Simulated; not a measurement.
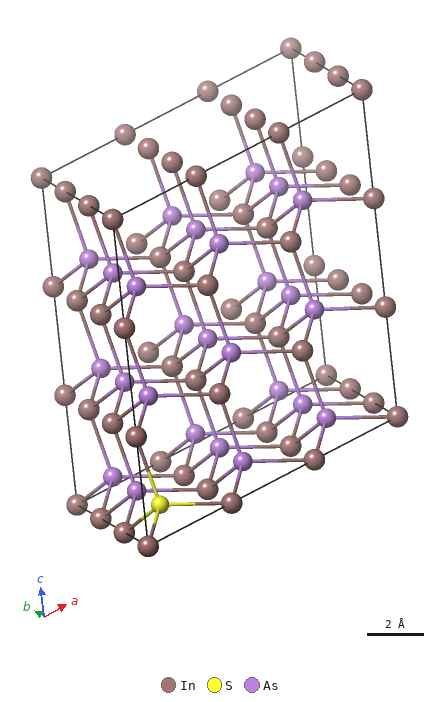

**Figure 1.** The structure as given in the input (ball-and-stick view of the cell of the calculation, seen slightly off an axis).

# Single-point calculation of In$_{27}$As$_{26}$S (charge +1) (part 1 of 2)

The run: single-point calculation of In$_{27}$As$_{26}$S (defect cell, 54 atoms in the cell, total charge +1). Method and program: DFT PBE, scalar-relativistic, plane waves, PAW, spin-polarised.

The structure derives from an entry of the Crystallography Open Database.

## The input
```yaml
crystal:
  lattice:
    - [0.0, 9.054, 9.054]
    - [9.054, 0.0, 9.054]
    - [9.054, 9.054, 0.0]
  atoms:
    - { symbol: In, position: [-0.0003212084, -0.0003251337, -0.0003415272], spin: 0.2 }
    - { symbol: In, position: [-0.0007728838, -0.0003204729, 0.3351506343], spin: 0.2 }
    - { symbol: In, position: [-7.49e-06, 0.0001377917, 0.6669787292] }
    - { symbol: In, position: [-0.0003036926, 0.3348770555, -0.0009668017], spin: 0.2 }
    - { symbol: In, position: [-0.000393169, 0.3338015226, 0.3333232902] }
    - { symbol: In, position: [-0.0003015925, 0.3338388665, 0.6660170672] }
    - { symbol: In, position: [1.7584e-06, 0.6667971534, -4.18116e-05] }
    - { symbol: In, position: [-0.0003922996, 0.6664094128, 0.3336189876] }
    - { symbol: In, position: [-6.59314e-05, 0.666930602, 0.6665569684] }
    - { symbol: In, position: [0.3348005424, -0.000117923, -0.0007503382], spin: 0.2 }
    - { symbol: In, position: [0.3336650673, -0.0004346488, 0.3336081494] }
    - { symbol: In, position: [0.3337150816, -0.0003039009, 0.6661366617] }
    - { symbol: In, position: [0.3336131744, 0.3338859673, -0.0005377759] }
    - { symbol: In, position: [0.3333590624, 0.333431312, 0.3332441052] }
    - { symbol: In, position: [0.3338293184, 0.3340543775, 0.6658782702] }
    - { symbol: In, position: [0.3336908196, 0.6665058876, -0.0005379666] }
    - { symbol: In, position: [0.333618219, 0.6667238063, 0.3335555854] }
    - { symbol: In, position: [0.3331636815, 0.6667495273, 0.6667546598] }
    - { symbol: In, position: [0.6667148746, 0.0001722025, 2.56614e-05] }
    - { symbol: In, position: [0.6663090524, -0.0003233452, 0.3335996713] }
    - { symbol: In, position: [0.6664801181, 0.0001545087, 0.6667662492] }
    - { symbol: In, position: [0.6663987074, 0.3338129319, -0.0004764755] }
    - { symbol: In, position: [0.6664543619, 0.3339454556, 0.3333799119] }
    - { symbol: In, position: [0.6667919188, 0.3332117277, 0.6667121629] }
    - { symbol: In, position: [0.6664301614, 0.6669145082, -5.7567e-06] }
    - { symbol: In, position: [0.666851162, 0.6667769291, 0.3330466706] }
    - { symbol: In, position: [0.6668013909, 0.6668393447, 0.6666470162] }
    - { symbol: S, position: [0.0832651042, 0.0835536291, 0.0835010702], spin: 0.2 }
    - { symbol: As, position: [0.0836993983, 0.0838494065, 0.415774192] }
    - { symbol: As, position: [0.0838034714, 0.0839063662, 0.7505130358] }
    - { symbol: As, position: [0.0837501591, 0.4156182433, 0.0834878537] }
    - { symbol: As, position: [0.083463753, 0.4166972019, 0.416291383] }
    - { symbol: As, position: [0.0838738459, 0.4158353961, 0.7497773327] }
    - { symbol: As, position: [0.0838130205, 0.7503872252, 0.0837441262] }
    - { symbol: As, position: [0.0836911737, 0.7505094567, 0.4154119108] }
    - { symbol: As, position: [0.083283196, 0.7501603451, 0.7499933313] }
    - { symbol: As, position: [0.4154810475, 0.0839618536, 0.083711741] }
    - { symbol: As, position: [0.4165636535, 0.0835333411, 0.4164277838] }
    - { symbol: As, position: [0.415360576, 0.0840889709, 0.7500669944] }
    - { symbol: As, position: [0.4166165484, 0.4167679031, 0.0833595877] }
    - { symbol: As, position: [0.4167348984, 0.4170417469, 0.4161523051] }
    - { symbol: As, position: [0.4169291187, 0.4168906556, 0.7497508867] }
    - { symbol: As, position: [0.4152347769, 0.7506619386, 0.0836883201] }
    - { symbol: As, position: [0.4169251072, 0.7498097659, 0.4168953557] }
    - { symbol: As, position: [0.4169206175, 0.7498923238, 0.749740382] }
    - { symbol: As, position: [0.7504601544, 0.0838968252, 0.0837157409] }
    - { symbol: As, position: [0.7499915857, 0.0839744508, 0.4156293181] }
    - { symbol: As, position: [0.7499903288, 0.0833569428, 0.7500517897] }
    - { symbol: As, position: [0.750408596, 0.4157522253, 0.0834770017] }
    - { symbol: As, position: [0.7498372071, 0.4168710454, 0.4168570893] }
    - { symbol: As, position: [0.7498663157, 0.4169642358, 0.7497598652] }
    - { symbol: As, position: [0.7499753808, 0.7501800083, 0.0832005059] }
    - { symbol: As, position: [0.7498358165, 0.7498967585, 0.4168268655] }
    - { symbol: As, position: [0.7499320495, 0.7501681449, 0.7500566073] }
magnetization:
  spin_polarized: true
total_charge: 1
basis:
  ecutwfc: 420
  fft_grid_basis: typed
kpoints:
  mp_grid: { grid: [1, 1, 1] }
hamiltonian:
  xc: pbe
  pseudopotentials: { kind: paw }
scf:
  occupations: { method: gaussian, width: 0.05 }
output:
  forces: true
  stress: false
  eigenvalues: true
  bader: true
  write_density: true
  volumetric_format: npy
  populations: true
```

Machine: 8 threads of Intel Xeon (Granite Rapids), 32 GiB of memory available, shared host.

Run as:
```bash
dft run input.yaml --threads 8 --pin off --max-ram 16384MiB --backend cpu --events-out ev --progress --plain --runs-dir out
```

## The program's output
```
Engine: dft, x86_64-unknown-linux-gnu
Pseudopotentials: kind: paw
Pseudopotential: In, paw, valence charge 13, recommended cutoff 420 eV (normal), In.paw
Pseudopotential: S, paw, valence charge 6, recommended cutoff 420 eV (normal), S.paw
Pseudopotential: As, paw, valence charge 15, recommended cutoff 420 eV (normal), As.paw
Functional definition: PBE
  parameter kappa = 0.804
  parameter beta = 0.06672455060314922
  exchange = pbe_x(kappa = kappa, mu = beta*pi^2/3)
  correlation = pbe_c(beta = beta)
Crystal: 54 atoms, lattice volume = 1484.402 Å³
Basis set: ecut = 420 eV, 29003 PW (Γ), exchange–correlation on 180×180×180 points (8 copies of the dense FFT grid, shifted against one another)
Bands: 449, of which v1, the nominal top of the filled ones, is band 373 counted from 1 (372 counted from 0)
Symmetry: 1 space group operations
Space group: P1 (ITA 1), of the structure as read, at distance tolerance 1.1e-4 Å
Magnetic group: BNS 1.1 (UNI 1), of the structure as read, at distance tolerance 1.1e-4 Å
k-points: 1
Non-local potential: In, projectors of the file, l = 0: 2, l = 1: 2, l = 2: 2, l = 3: 2
Non-local potential: S, projectors of the file, l = 0: 2, l = 1: 2, l = 2: 2
Non-local potential: As, projectors of the file, l = 0: 2, l = 1: 2, l = 2: 3, l = 3: 1
PAW form: soft (Blöchl's): semilocal exchange-correlation on the pseudo side does not see the compensation charge
PAW one-centre angular grid: In, 590 points (default); XC on 64 Gauss nodes
PAW one-centre angular grid: S, 110 points (default); XC on 64 Gauss nodes
PAW one-centre angular grid: As, 590 points (default); XC on 64 Gauss nodes
Initial density: superposition of atomic densities (chi_scale 0.1, normalization cell, long waves kept (reshape's long-wave potential 0.17 eV rms))
Starting moments: Σ|m| = 1 μB on 5 of 54 sites
Initial wavefunctions: pseudopotential atomic-orbital guess
Functional: x = pbe(κ = 0.804, μ = 0.2195149727645171), c = pbe(β = 0.06672455060314922)
SCF iter   1: F=—  HF=-278322.852568 eV  |F-HF|=—  |Δ(HF+E_count)|=         —  Δρ=1.92e-2 (↑1.92e-2 ↓1.89e-2)  dr2=4.21e1  dr2_m=9.84e-2  M=0.039 μB ∫|m|=0.100 μB  β_m=0.30  ethr=3.10e-3  ⟨swp⟩=7.0  Hψ=3794  notcnv=0
preconditioner: auto → Resta (q_TF=auto, 2.433 Å⁻¹)  ε∞=3.5  [insulator: Δε(μ)=0.144 eV  Ē_g=13.564 eV  σ=0.050 eV  W_gap=0.96  n_scr=338 (ndim 8)  ℏωp=21.2 eV  f_vac=0.006  D(μ)=7.14/eV (n_scr^D=14)  ε∞_Penn≈3.5]
spin=Collinear: Resta preconditioning applied to the charge; magnetization (m = ρ↑ − ρ↓) channel mixes plain (no charge-response kernel on spin).
SCF iter   2: F=—  HF=-278315.600294 eV  |F-HF|=—  |Δ(HF+E_count)|=    7.25e0  Δρ=1.30e-2 (↑1.30e-2 ↓1.30e-2)  dr2=1.66e1  dr2_m=4.91e-2  M=0.171 μB ∫|m|=0.184 μB  β_m=0.30  ethr=3.10e-3  ⟨swp⟩=2.0  Hψ=1050  notcnv=0  defer=134
SCF iter   3: F=—  HF=-278311.965523 eV  |F-HF|=—  |Δ(HF+E_count)|=    3.63e0  Δρ=5.32e-3 (↑4.80e-3 ↓5.32e-3)  dr2=1.62e0  dr2_m=2.49e-2  M=0.077 μB ∫|m|=0.098 μB  β_m=0.30  ethr=2.22e-3  ⟨swp⟩=4.0  Hψ=1010  notcnv=0  defer=134
SCF iter   4: F=—  HF=-278311.962354 eV  |F-HF|=—  |Δ(HF+E_count)|=   3.17e-3  Δρ=2.10e-3 (↑2.10e-3 ↓1.68e-3)  dr2=3.04e-1  dr2_m=1.25e-2  M=0.081 μB ∫|m|=0.094 μB  β_m=0.30  ethr=2.17e-4  ⟨swp⟩=2.5  Hψ=1801  notcnv=0  defer=134
SCF iter   5: F=—  HF=-278311.926834 eV  |F-HF|=—  |Δ(HF+E_count)|=   3.55e-2  Δρ=1.47e-3 (↑1.47e-3 ↓1.27e-3)  dr2=1.13e-1  dr2_m=6.29e-3  M=0.073 μB ∫|m|=0.083 μB  β_m=0.30  ethr=4.08e-5  ⟨swp⟩=2.0  Hψ=876  notcnv=0  defer=134
SCF iter   6: F=—  HF=-278311.967727 eV  |F-HF|=—  |Δ(HF+E_count)|=   4.09e-2  Δρ=7.00e-4 (↑7.00e-4 ↓6.35e-4)  dr2=1.15e-2  dr2_m=3.18e-3  M=0.067 μB ∫|m|=0.076 μB  β_m=0.30  ethr=1.52e-5  ⟨swp⟩=2.0  Hψ=1408  notcnv=0  defer=134
SCF iter   7: F=—  HF=-278311.980675 eV  |F-HF|=—  |Δ(HF+E_count)|=   1.29e-2  Δρ=4.22e-4 (↑3.56e-4 ↓4.22e-4)  dr2=1.80e-3  dr2_m=1.60e-3  M=0.063 μB ∫|m|=0.071 μB  β_m=0.30  ethr=1.54e-6  ⟨swp⟩=2.0  Hψ=1252  notcnv=0  defer=134
Mixer restart at iter 7: flushing history
spin-set hold released at iteration 7 (site moments contracting): the magnetisation degrees of freedom join the quasi-Newton model from the next iteration; the mixer history was flushed
SCF iter   8: F=—  HF=-278311.981636 eV  |F-HF|=—  |Δ(HF+E_count)|=   9.61e-4  Δρ=2.96e-4 (↑2.62e-4 ↓2.96e-4)  dr2=9.51e-4  dr2_m=8.12e-4  M=0.060 μB ∫|m|=0.067 μB  β_m=0.62  ethr=2.41e-7  ⟨swp⟩=2.0  Hψ=923  notcnv=0  defer=134
SCF iter   9: F=—  HF=-278311.983603 eV  |F-HF|=—  |Δ(HF+E_count)|=   1.97e-3  Δρ=4.62e-5 (↑4.05e-5 ↓4.62e-5)  dr2=1.09e-4  dr2_m=8.99e-6  M=0.051 μB ∫|m|=0.055 μB  β_m=0.64  ethr=1.28e-7  ⟨swp⟩=2.0  Hψ=1117  notcnv=0  defer=134
SCF iter  10: F=—  HF=-278311.983853 eV  |F-HF|=—  |Δ(HF+E_count)|=   2.49e-4  Δρ=1.87e-5 (↑1.81e-5 ↓1.87e-5)  dr2=2.48e-5  dr2_m=9.43e-7  M=0.047 μB ∫|m|=0.050 μB  β_m=0.82  ethr=1.46e-8  ⟨swp⟩=2.0  Hψ=1512  notcnv=0  defer=134
SCF iter  11: F=—  HF=-278311.984628 eV  |F-HF|=—  |Δ(HF+E_count)|=   7.75e-4  Δρ=4.89e-6 (↑3.30e-6 ↓4.89e-6)  dr2=1.39e-6  dr2_m=1.19e-7  M=0.040 μB ∫|m|=0.043 μB  β_m=0.79  ethr=3.33e-9  ⟨swp⟩=3.0  Hψ=1388  notcnv=0  defer=134
SCF iter  12: F=—  HF=-278311.984629 eV  |F-HF|=—  |Δ(HF+E_count)|=   9.42e-7  Δρ=2.99e-6 (↑2.73e-6 ↓2.99e-6)  dr2=2.81e-7  dr2_m=9.12e-8  M=0.037 μB ∫|m|=0.040 μB  β_m=0.78  ethr=1.86e-10  ⟨swp⟩=2.0  Hψ=1487  notcnv=0  defer=134
SCF iter  13: F=-278311.984629 eV  HF=-278311.984629 eV  |F-HF|=9.00e-8  |Δ(HF+E_count)|=   1.45e-7  Δρ=2.42e-6 (↑2.26e-6 ↓2.42e-6)  dr2=2.14e-8  dr2_m=7.21e-8  M=0.034 μB ∫|m|=0.037 μB  ethr=1.34e-11  ⟨swp⟩=13.0  Hψ=4432  notcnv=0
SCF 1 converged in 13 iterations: F = -278311.984629 eV  dr2 = 2.14e-8
  greatest PAW one-centre occupation: 0.999 electrons in one spin orbital (limit 2), on the As atom at site 34 (counted from 0), in its partial waves of l = 2
```

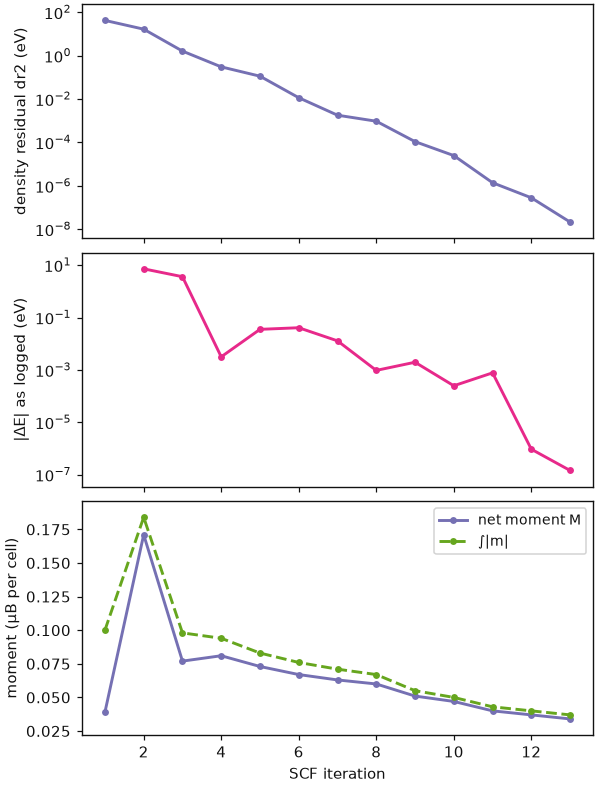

**Figure 2.** Convergence of the self-consistent field: density residual dr2, size of the energy change and magnetic moment against the SCF iteration. The residual falls at every step. The net moment starts and ends at 0.0 μB per cell, and ∫|m| falls to zero.

```
SCF converged after 13 iterations
Magnetization: 0.0342 μB (373.0171 up, 372.9829 down)
Absolute magnetization: 0.0363 μB (∫|ρ↑−ρ↓|, with the PAW one-centre terms)
Spin contamination: 0.0000 ħ² per cell (⟨S²⟩ above its minimum at these occupations)
Per-site moments (μB) at R_I (Å): [(3.10990397762987e-5, 1.0745010648020075), (3.139722487876217e-5, 1.0746336410317716), (3.642539071833042e-5, 1.078040823812024), (3.119896431843638e-5, 1.074954853898032), (7.323104698369182e-5, 1.0769358673780003), (7.313505285170646e-5, 1.07695652996696), (3.630698444763867e-5, 1.0779851420485607), (7.315411752342134e-5, 1.076900136588281), (3.645344073884159e-5, 1.0781456518765073), (3.1168865459839384e-5, 1.074672916358826), (7.327810333274984e-5, 1.0767887735379238), (7.30991435316846e-5, 1.0768848050534698), (7.319263810514823e-5, 1.076892347744743), (9.175568805675623e-5, 1.0776386725685754), (7.318738185993975e-5, 1.076958302343525), (7.314617450054756e-5, 1.076936541303463), (7.31215966972664e-5, 1.0767717567318118), (7.619834863944485e-5, 1.0775303153596556), (3.629673253300007e-5, 1.0780243697518854), (7.326692366870688e-5, 1.0770424648554002), (3.64690970118799e-5, 1.0780780231369245), (7.324475726958025e-5, 1.077117886509644), (7.326321563764818e-5, 1.0769308147323948), (7.625480053384541e-5, 1.0775105032744932), (3.6286440324015996e-5, 1.0778680926489466), (7.631940330789683e-5, 1.0774735187201696), (7.61518059363251e-5, 1.0773630786280137), (0.0003008365860288793, 1.0837764029858175), (0.0006227371970992765, 1.075029483996469), (0.0006200594842779, 1.0745010648020075), (0.0006198564014863506, 1.074954853898032), (0.0007591092184447872, 1.076900136588281), (0.0006213146266021862, 1.074971598861064), (0.0006204148421962633, 1.0751046278147747), (0.0006210800418958674, 1.0746336410317716), (0.000799347599222734, 1.0776213977589668), (0.0006200205966441273, 1.07483931069128), (0.0007576798558512496, 1.0767887735379238), (0.0006204450038750089, 1.074672916358826), (0.0007595428352889084, 1.0770108457430076), (0.0007582871978501073, 1.0767717567318118), (0.0009168081024240549, 1.076892347744743), (0.00062003980324473, 1.0748413065240763), (0.0009173997831223408, 1.076983825623665), (0.0009171223429786852, 1.076936541303463), (0.0006193798446988516, 1.07481140388586), (0.000621790636458728, 1.074905740087088), (0.0007995793116504718, 1.0775105032744932), (0.000620828225560647, 1.0751136186555539), (0.0009183240205415786, 1.0771439450312248), (0.00091827802203619, 1.077117886509644), (0.0007987380335442736, 1.0774735187201696), (0.0009172923201058195, 1.0771534842101438), (0.0007992474962201771, 1.0775722140190531)]
Free energy (F): -278311.984629 eV
Harris-Foulkes:  -278311.984629 eV  (|F-HF|=9.00e-8)
Internal energy: -278311.907509 eV  (E = F + TS)
E sigma→0 (E₀):  -278311.946069 eV
Entropy (-TS):   -0.077120 eV (-1.428 meV/atom)
Fermi energy:    7.926647 eV
--- Per-component energies (eV) ---
  E_band       = -8064.047888
  E_kinetic    = 9401.016073
  E_local      = -87143.418109  (includes V_loc(G=0)·N_el)
  E_nonlocal   = -7486.027812
  E_hartree    = 42101.403850
  E_xc         = -7970.413282
  E_vxc        = -4831.970908  (∫ρ·V_xc dr)
  E_paw        = -160525.554221  (= ΣΔE_a)
  E_vpaw       = -2206.444573  (= ΣTr[D̂ρ^β])
  E_aug_tail   = 0.000935  (compensation charges beyond the density's cutoff)
  E_ewald      = -66688.914943
  E_smearing   = -0.077120  (= −TS)
  E_closure    = -0.000000  (closes the sum)
  E_deformation_potential = 13.598489  (in the stress; not in F)
  Σ components = -278311.984629   (vs F -278311.984629, Δ=0.00e0)
```

Timing: the run behind this (54 atoms in its input) took 84 s on 8 threads of Intel Xeon 6975P-C (Granite Rapids). The machine was shared, and the program was a development build.
